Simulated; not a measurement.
## Molecular dynamics, with input and output: InSiH3BrClO

The run: molecular dynamics of InSiH3BrClO, SMILES [SiH3][O][In]([Cl])[Br]. Method and program: RKS revPBE/def2-SVP.

The geometry comes from this level: PBE0-D4/def2-TZVP. Figures and captions count atoms from 1; the log counts them from 0 in places.

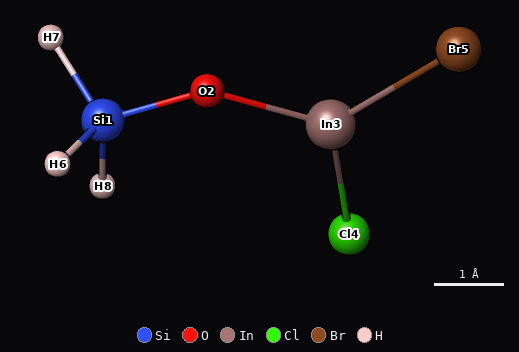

*The starting structure (ball-and-stick view, seen at a tilt; atoms are numbered from 1 in the order of the input). Sticks mark near contacts.*

**The input**
```yaml
crystal:
  periodic: [false, false, false]
  atoms:
    - {symbol: Si, position_ang: [1.027194, -0.569215, 0.992349]}
    - {symbol: O, position_ang: [0.265612, 0.646106, 0.201355]}
    - {symbol: In, position_ang: [-1.153361, 0.817525, -1.127587]}
    - {symbol: Cl, position_ang: [-2.152328, -1.097524, -1.916489]}
    - {symbol: Br, position_ang: [-1.793072, 3.032392, -1.878630]}
    - {symbol: H, position_ang: [2.459188, -0.605486, 0.592900]}
    - {symbol: H, position_ang: [0.935785, -0.334677, 2.457481]}
    - {symbol: H, position_ang: [0.410981, -1.889110, 0.678620]}
basis:
  gaussian: {orbitals: def2-SVP}
hamiltonian: {xc: {name: revPBE}}
md: {timestep: 0.5 fs, n_steps: 30, ensemble: nve, temperature: 1000, initial_velocities: maxwell_boltzmann, seed: 560}
```

Run on 4 threads of Arm Neoverse V1, 23 GiB of memory available, shared host.

Launched with:
```bash
dft run in.yaml --threads 4 --pin off --events-out ev --progress --plain --max-ram 10444MiB
```

**Output**
```
Functional definition: revPBE
  name "revPBE"
  cite "Zhang & Yang, Phys. Rev. Lett. 80, 890 (1998) doi:10.1103/PhysRevLett.80.890"
  cite "Perdew, Burke & Ernzerhof, Phys. Rev. Lett. 77, 3865 (1996) doi:10.1103/PhysRevLett.77.3865"
  parameter kappa = 1.245
  parameter beta = 0.06672455060314922
  exchange = pbe_x(kappa = kappa, mu = beta*pi^2/3)
  correlation = pbe_c(beta = beta)
1369 factors; their error is unknown
mean field evaluation 1: about -97686.6010 eV, gradient 6.2e1 eV
mean field evaluation 2: about -97559.5527 eV, gradient 1.9e2 eV
mean field evaluation 4: about -97692.7810 eV, gradient 2.3e1 eV
mean field evaluation 8: about -97694.2274 eV, gradient 2.8e-1 eV
mean field evaluation 16: about -97694.1245 eV, gradient 2.5e-4 eV
mean field -97694.12453925 eV, -3590.1928573614 hartree, gradient 7.0e-5 eV, S^2 0.000000; 0 other end points of the search recorded, 0 dependent functions left out
the calculation of the forces begins
reference -97694.12459872 eV, -3590.1928595470 hartree; 49, 49 occupied and 74, 74 virtual orbitals, 1369 factors
md step     0: t =     0.00 fs  T =  1000.0 K  F+E_penalty+E_count = -97694.12453925 eV  E_kin = 0.775560 eV  conserved = -97693.34897926 eV  (26 SCF iters)
these checks for a lower state are left out or cut short: starts, cluster_reference, orbital_swaps, neighbouring_geometries, increment
1369 factors; their error is unknown
mean field -97694.11763463 eV, -3590.1926036214 hartree, gradient 2.5e-5 eV, S^2 0.000000; 0 other end points of the search recorded, 0 dependent functions left out
the calculation of the forces begins
reference -97694.11769411 eV, -3590.1926058071 hartree; 49, 49 occupied and 74, 74 virtual orbitals, 1369 factors
md step     1: t =     0.50 fs  T =   991.2 K  F+E_penalty+E_count = -97694.11763463 eV  E_kin = 0.768746 eV  conserved = -97693.34888875 eV  (29 SCF iters)
[... from here on the SCF iterations and repeated set-up lines of each step are left out, up to the last step ...]
md step     2: t =     1.00 fs  T =   974.5 K  F+E_penalty+E_count = -97694.10452346 eV  E_kin = 0.755805 eV  conserved = -97693.34871798 eV  (29 SCF iters)
md step     3: t =     1.50 fs  T =   953.4 K  F+E_penalty+E_count = -97694.08793519 eV  E_kin = 0.739436 eV  conserved = -97693.34849876 eV  (29 SCF iters)
md step     4: t =     2.00 fs  T =   932.3 K  F+E_penalty+E_count = -97694.07131161 eV  E_kin = 0.723028 eV  conserved = -97693.34828381 eV  (29 SCF iters)
md step     5: t =     2.50 fs  T =   915.3 K  F+E_penalty+E_count = -97694.05799804 eV  E_kin = 0.709867 eV  conserved = -97693.34813075 eV  (30 SCF iters)
md step     6: t =     3.00 fs  T =   905.5 K  F+E_penalty+E_count = -97694.05035710 eV  E_kin = 0.702273 eV  conserved = -97693.34808408 eV  (29 SCF iters)
md step     7: t =     3.50 fs  T =   903.8 K  F+E_penalty+E_count = -97694.04911357 eV  E_kin = 0.700960 eV  conserved = -97693.34815368 eV  (29 SCF iters)
md step     8: t =     4.00 fs  T =   908.9 K  F+E_penalty+E_count = -97694.05320219 eV  E_kin = 0.704890 eV  conserved = -97693.34831200 eV  (30 SCF iters)
md step     9: t =     4.50 fs  T =   917.6 K  F+E_penalty+E_count = -97694.06016927 eV  E_kin = 0.711662 eV  conserved = -97693.34850742 eV  (30 SCF iters)
md step    10: t =     5.00 fs  T =   926.1 K  F+E_penalty+E_count = -97694.06694715 eV  E_kin = 0.718262 eV  conserved = -97693.34868534 eV  (30 SCF iters)
md step    11: t =     5.50 fs  T =   930.8 K  F+E_penalty+E_count = -97694.07069244 eV  E_kin = 0.721887 eV  conserved = -97693.34880533 eV  (30 SCF iters)
md step    12: t =     6.00 fs  T =   929.1 K  F+E_penalty+E_count = -97694.06941625 eV  E_kin = 0.720565 eV  conserved = -97693.34885095 eV  (30 SCF iters)
md step    13: t =     6.50 fs  T =   919.9 K  F+E_penalty+E_count = -97694.06226741 eV  E_kin = 0.713442 eV  conserved = -97693.34882576 eV  (30 SCF iters)
md step    14: t =     7.00 fs  T =   903.5 K  F+E_penalty+E_count = -97694.04949676 eV  E_kin = 0.700749 eV  conserved = -97693.34874746 eV  (30 SCF iters)
md step    15: t =     7.50 fs  T =   881.4 K  F+E_penalty+E_count = -97694.03220597 eV  E_kin = 0.683568 eV  conserved = -97693.34863760 eV  (30 SCF iters)
md step    16: t =     8.00 fs  T =   855.5 K  F+E_penalty+E_count = -97694.01201790 eV  E_kin = 0.663500 eV  conserved = -97693.34851769 eV  (30 SCF iters)
md step    17: t =     8.50 fs  T =   828.2 K  F+E_penalty+E_count = -97693.99075728 eV  E_kin = 0.642355 eV  conserved = -97693.34840277 eV  (29 SCF iters)
md step    18: t =     9.00 fs  T =   801.9 K  F+E_penalty+E_count = -97693.97020412 eV  E_kin = 0.621902 eV  conserved = -97693.34830231 eV  (30 SCF iters)
md step    19: t =     9.50 fs  T =   778.4 K  F+E_penalty+E_count = -97693.95192837 eV  E_kin = 0.603705 eV  conserved = -97693.34822300 eV  (30 SCF iters)
md step    20: t =    10.00 fs  T =   759.5 K  F+E_penalty+E_count = -97693.93718847 eV  E_kin = 0.589022 eV  conserved = -97693.34816623 eV  (30 SCF iters)
md step    21: t =    10.50 fs  T =   746.2 K  F+E_penalty+E_count = -97693.92688554 eV  E_kin = 0.578752 eV  conserved = -97693.34813404 eV  (30 SCF iters)
md step    22: t =    11.00 fs  T =   739.3 K  F+E_penalty+E_count = -97693.92153301 eV  E_kin = 0.573406 eV  conserved = -97693.34812690 eV  (30 SCF iters)
md step    23: t =    11.50 fs  T =   738.9 K  F+E_penalty+E_count = -97693.92123792 eV  E_kin = 0.573091 eV  conserved = -97693.34814692 eV  (30 SCF iters)
md step    24: t =    12.00 fs  T =   744.6 K  F+E_penalty+E_count = -97693.92567504 eV  E_kin = 0.577480 eV  conserved = -97693.34819482 eV  (30 SCF iters)
md step    25: t =    12.50 fs  T =   755.3 K  F+E_penalty+E_count = -97693.93406896 eV  E_kin = 0.585797 eV  conserved = -97693.34827174 eV  (30 SCF iters)
md step    26: t =    13.00 fs  T =   769.5 K  F+E_penalty+E_count = -97693.94519122 eV  E_kin = 0.596816 eV  conserved = -97693.34837570 eV  (30 SCF iters)
md step    27: t =    13.50 fs  T =   785.1 K  F+E_penalty+E_count = -97693.95740468 eV  E_kin = 0.608905 eV  conserved = -97693.34849994 eV  (30 SCF iters)
md step    28: t =    14.00 fs  T =   799.6 K  F+E_penalty+E_count = -97693.96878081 eV  E_kin = 0.620150 eV  conserved = -97693.34863125 eV  (30 SCF iters)
md step    29: t =    14.50 fs  T =   810.5 K  F+E_penalty+E_count = -97693.97731256 eV  E_kin = 0.628561 eV  conserved = -97693.34875129 eV  (30 SCF iters)
these checks for a lower state are left out or cut short: starts, cluster_reference, orbital_swaps, neighbouring_geometries, increment
1369 factors; their error is unknown
mean field -97693.98121740 eV, -3590.1875903805 hartree, gradient 1.4e-5 eV, S^2 0.000000; 0 other end points of the search recorded, 0 dependent functions left out
the calculation of the forces begins
reference -97693.98127706 eV, -3590.1875925732 hartree; 49, 49 occupied and 74, 74 virtual orbitals, 1369 factors
1369 factors; their error is unknown
mean field evaluation 256: about -97693.9814 eV, gradient 6.1e0 eV
mean field -97693.98121740 eV, -3590.1875903805 hartree, gradient 1.4e-5 eV, S^2 0.000000; 1 other end points of the search recorded, 0 dependent functions left out
the calculation of the forces begins
reference -97693.98127706 eV, -3590.1875925732 hartree; 49, 49 occupied and 74, 74 virtual orbitals, 1369 factors
md step    30: t =    15.00 fs  T =   815.4 K  F+E_penalty+E_count = -97693.98121740 eV  E_kin = 0.632382 eV  conserved = -97693.34883524 eV  (28 SCF iters)
```

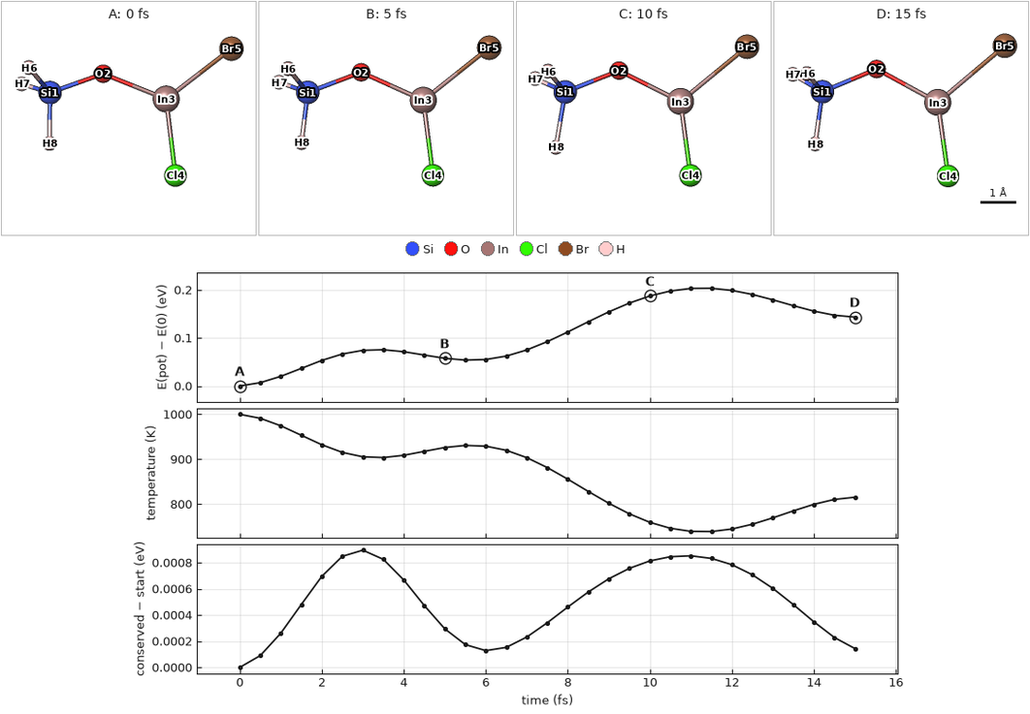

*Frames of the molecular dynamics (ball-and-stick, seen at a tilt) above the curves, on which the letters mark them.*

The trajectory kept here has 31 frames over 15 fs. The temperature starts at 1000 K, ranges from 739 to 1000 K and averages 788 K over the second half. The potential energy ends 0.143 eV above its first value. The conserved quantity stays within 0.0009 eV. After an unweighted best fit of the last frame on the first, the root-mean-square displacement is 0.17 Å.

```
Total energy: -97693.98127706 eV, -3590.1875925732 hartree
Atom 0 at     1.050649    -0.534842     0.996510 Å, force    -0.254590     0.617284     0.169629 eV/Å
Atom 1 at     0.291133     0.803353     0.235826 Å, force     0.073184    -0.900478     0.249140 eV/Å
Atom 2 at    -1.178497     0.726079    -1.128914 Å, force     0.657825     2.808640     0.389473 eV/Å
Atom 3 at    -2.142577    -1.110678    -1.935881 Å, force    -0.977630    -1.844468    -0.801399 eV/Å
Atom 4 at    -1.775958     3.124929    -1.877382 Å, force     0.108967    -0.757133     0.175437 eV/Å
Atom 5 at     2.372155    -0.715351     0.353044 Å, force     0.435674    -0.118397    -0.114630 eV/Å
Atom 6 at     1.171444    -0.136515     2.431116 Å, force     0.171533     0.007468     0.200101 eV/Å
Atom 7 at     0.367385    -1.887451     1.015953 Å, force    -0.214963     0.187084    -0.267751 eV/Å
Dipole moment:    -0.008363    -0.314724     0.019241 e Å
```

**Trajectory as extended XYZ (Å, eV, eV/Å), 12 of the 31 frames kept, from step=0 to step=30**
```
8
Properties=species:S:1:pos:R:3:forces:R:3 step=0 time_fs=0.0 energy=-97694.12454 temperature=1000.0
Si    1.0272   -0.5692    0.9923    0.4906  -0.7748   0.5075
O     0.2656    0.6461    0.2014    0.1597   1.0020   0.0828
In   -1.1534    0.8175   -1.1276   -0.2602   0.1858  -0.2572
Cl   -2.1523   -1.0975   -1.9165   -0.4366  -0.7752  -0.3488
Br   -1.7931    3.0324   -1.8786   -0.2114   0.7175  -0.2472
H     2.4592   -0.6055    0.5929    0.3682  -0.0350  -0.0707
H     0.9358   -0.3347    2.4575    0.0020   0.0326   0.3739
H     0.4110   -1.8891    0.6786   -0.1122  -0.3528  -0.0403
8
Properties=species:S:1:pos:R:3:forces:R:3 step=3 time_fs=1.5 energy=-97694.08794 temperature=953.4
Si    1.0265   -0.5652    0.9906    1.1711   0.0652   0.4076
O     0.2667    0.6606    0.2032    0.1728   0.8147   0.1145
In   -1.1559    0.8072   -1.1276   -0.2150   0.5678  -0.2468
Cl   -2.1494   -1.0952   -1.9168   -0.5226  -0.9482  -0.4168
Br   -1.7913    3.0416   -1.8784   -0.1595   0.5174  -0.1838
H     2.4680   -0.6163    0.5555    0.0508  -0.0093   0.0415
H     0.9446   -0.3260    2.4433    0.0565   0.1381   0.5987
H     0.4363   -1.8600    0.7498   -0.5541  -1.1458  -0.3150
8
Properties=species:S:1:pos:R:3:forces:R:3 step=5 time_fs=2.5 energy=-97694.05800 temperature=915.3
Si    1.0264   -0.5625    0.9896    1.4923   0.4366   0.3678
O     0.2675    0.6709    0.2046    0.1938   0.6636   0.1505
In   -1.1575    0.8003   -1.1276   -0.1822   0.8130  -0.2363
Cl   -2.1476   -1.0939   -1.9172   -0.5788  -1.0603  -0.4617
Br   -1.7901    3.0478   -1.8784   -0.1273   0.3898  -0.1439
H     2.4750   -0.6236    0.5309   -0.1635   0.0071   0.1197
H     0.9510   -0.3188    2.4407    0.0973   0.1864   0.6202
H     0.4471   -1.8531    0.7939   -0.7316  -1.4362  -0.4162
8
Properties=species:S:1:pos:R:3:forces:R:3 step=8 time_fs=4.0 energy=-97694.05320 temperature=908.9
Si    1.0274   -0.5583    0.9883    1.5840   0.4199   0.3963
O     0.2690    0.6871    0.2068    0.2355   0.4164   0.2176
In   -1.1601    0.7902   -1.1277   -0.1277   1.1620  -0.2129
Cl   -2.1452   -1.0926   -1.9180   -0.6597  -1.2206  -0.5273
Br   -1.7884    3.0571   -1.8782   -0.0825   0.2078  -0.0878
H     2.4819   -0.6344    0.4963   -0.4094   0.0252   0.2157
H     0.9626   -0.3045    2.4475    0.1550   0.2082   0.4419
H     0.4504   -1.8681    0.8524   -0.6951  -1.2188  -0.4434
8
Properties=species:S:1:pos:R:3:forces:R:3 step=11 time_fs=5.5 energy=-97694.07069 temperature=930.8
Si    1.0295   -0.5537    0.9873    1.2674  -0.1103   0.5618
O     0.2708    0.7038    0.2093    0.2780   0.1666   0.2873
In   -1.1627    0.7803   -1.1279   -0.0629   1.4844  -0.1760
Cl   -2.1432   -1.0920   -1.9191   -0.7350  -1.3685  -0.5895
Br   -1.7867    3.0666   -1.8782   -0.0420   0.0377  -0.0364
H     2.4803   -0.6447    0.4663   -0.5127   0.0312   0.2654
H     0.9774   -0.2858    2.4636    0.1963   0.1717   0.0994
H     0.4391   -1.9085    0.9016   -0.3890  -0.4128  -0.4120
8
Properties=species:S:1:pos:R:3:forces:R:3 step=14 time_fs=7.0 energy=-97694.04950 temperature=903.5
Si    1.0326   -0.5492    0.9868    0.7679  -0.6554   0.8077
O     0.2729    0.7208    0.2121    0.3090  -0.0692   0.3456
In   -1.1653    0.7707   -1.1280    0.0172   1.7779  -0.1214
Cl   -2.1417   -1.0923   -1.9206   -0.8032  -1.5014  -0.6468
Br   -1.7851    3.0760   -1.8781   -0.0062  -0.1201   0.0101
H     2.4679   -0.6544    0.4420   -0.4525   0.0220   0.2556
H     0.9965   -0.2634    2.4819    0.2149   0.1012  -0.2562
H     0.4195   -1.9576    0.9418   -0.0472   0.4449  -0.3946
8
Properties=species:S:1:pos:R:3:forces:R:3 step=16 time_fs=8.0 energy=-97694.01202 temperature=855.5
Si    1.0350   -0.5465    0.9868    0.4121  -0.8744   0.9633
O     0.2746    0.7321    0.2143    0.3183  -0.2147   0.3728
In   -1.1670    0.7644   -1.1282    0.0806   1.9571  -0.0740
Cl   -2.1409   -1.0930   -1.9218   -0.8440  -1.5806  -0.6816
Br   -1.7839    3.0823   -1.8780    0.0151  -0.2182   0.0381
H     2.4542   -0.6605    0.4288   -0.3250   0.0067   0.2137
H     1.0117   -0.2472    2.4914    0.2156   0.0500  -0.4392
H     0.4053   -1.9862    0.9638    0.1274   0.8741  -0.3931
8
Properties=species:S:1:pos:R:3:forces:R:3 step=19 time_fs=9.5 energy=-97693.95193 temperature=778.4
Si    1.0389   -0.5430    0.9874   -0.1013  -0.9575   1.1202
O     0.2775    0.7487    0.2180    0.3101  -0.4126   0.3914
In   -1.1696    0.7554   -1.1284    0.1906   2.2004   0.0120
Cl   -2.1403   -1.0948   -1.9240   -0.8970  -1.6833  -0.7274
Br   -1.7823    3.0917   -1.8779    0.0428  -0.3548   0.0757
H     2.4283   -0.6697    0.4126   -0.0344  -0.0289   0.1043
H     1.0385   -0.2222    2.4976    0.2043  -0.0157  -0.5833
H     0.3868   -2.0127    0.9899    0.2848   1.2524  -0.3930
8
Properties=species:S:1:pos:R:3:forces:R:3 step=22 time_fs=11.0 energy=-97693.92153 temperature=739.3
Si    1.0427   -0.5402    0.9889   -0.5193  -0.7990   1.1293
O     0.2808    0.7648    0.2222    0.2734  -0.5841   0.3820
In   -1.1721    0.7468   -1.1286    0.3150   2.4122   0.1121
Cl   -2.1401   -1.0977   -1.9266   -0.9384  -1.7637  -0.7639
Br   -1.7806    3.1009   -1.8778    0.0659  -0.4790   0.1083
H     2.4017   -0.6796    0.3987    0.2936  -0.0731  -0.0328
H     1.0696   -0.1974    2.4915    0.1863  -0.0537  -0.5516
H     0.3741   -2.0127    1.0075    0.3235   1.3405  -0.3834
8
Properties=species:S:1:pos:R:3:forces:R:3 step=25 time_fs=12.5 energy=-97693.93407 temperature=755.3
Si    1.0461   -0.5380    0.9912   -0.7154  -0.4425   0.9364
O     0.2845    0.7801    0.2269    0.2110  -0.7274   0.3470
In   -1.1746    0.7386   -1.1287    0.4468   2.5907   0.2190
Cl   -2.1405   -1.1016   -1.9297   -0.9663  -1.8186  -0.7890
Br   -1.7789    3.1101   -1.8777    0.0847  -0.5918   0.1364
H     2.3813   -0.6910    0.3841    0.5252  -0.1107  -0.1404
H     1.1047   -0.1737    2.4738    0.1715  -0.0552  -0.3525
H     0.3683   -1.9843    1.0169    0.2424   1.1554  -0.3569
8
Properties=species:S:1:pos:R:3:forces:R:3 step=27 time_fs=13.5 energy=-97693.95740 temperature=785.1
Si    1.0481   -0.5367    0.9932   -0.6573  -0.0926   0.6842
O     0.2871    0.7898    0.2304    0.1589  -0.8066   0.3124
In   -1.1762    0.7334   -1.1288    0.5344   2.6903   0.2899
Cl   -2.1412   -1.1049   -1.9320   -0.9764  -1.8394  -0.7987
Br   -1.7777    3.1161   -1.8776    0.0954  -0.6611   0.1530
H     2.3737   -0.6998    0.3728    0.5659  -0.1236  -0.1654
H     1.1302   -0.1586    2.4575    0.1674  -0.0364  -0.1474
H     0.3674   -1.9512    1.0188    0.1116   0.8694  -0.3279
8
Properties=species:S:1:pos:R:3:forces:R:3 step=30 time_fs=15.0 energy=-97693.98122 temperature=815.4
Si    1.0506   -0.5348    0.9965   -0.2546   0.6173   0.1696
O     0.2911    0.8034    0.2358    0.0732  -0.9005   0.2491
In   -1.1785    0.7261   -1.1289    0.6578   2.8086   0.3895
Cl   -2.1426   -1.1107   -1.9359   -0.9776  -1.8445  -0.8014
Br   -1.7760    3.1249   -1.8774    0.1090  -0.7571   0.1754
H     2.3722   -0.7154    0.3530    0.4357  -0.1184  -0.1146
H     1.1714   -0.1365    2.4311    0.1715   0.0075   0.2001
H     0.3674   -1.8875    1.0160   -0.2150   0.1871  -0.2678
```

**Results in brief**

| quantity | value |
| --- | --- |
| outcome | finished |
| mean temperature over the second half | 788 K |
| trajectory | 30 steps, 15 fs |
| ensemble | nve |
| temperature in the input | 1000 K |
| time step | 0.5 fs |
| potential energy (last step) | −97693.9813 eV |
| SCF solution under orbital rotations (last step) | stable |
| largest force (length of the vector) (last step) | 2.911 eV/Å |
| dipole moment (last step) | 1.52 D |
| wall time | 46 s (CPU time 2.8 min) |
| peak memory | 0.19 GiB |

**Notes**

So short a trajectory is not equilibrated.
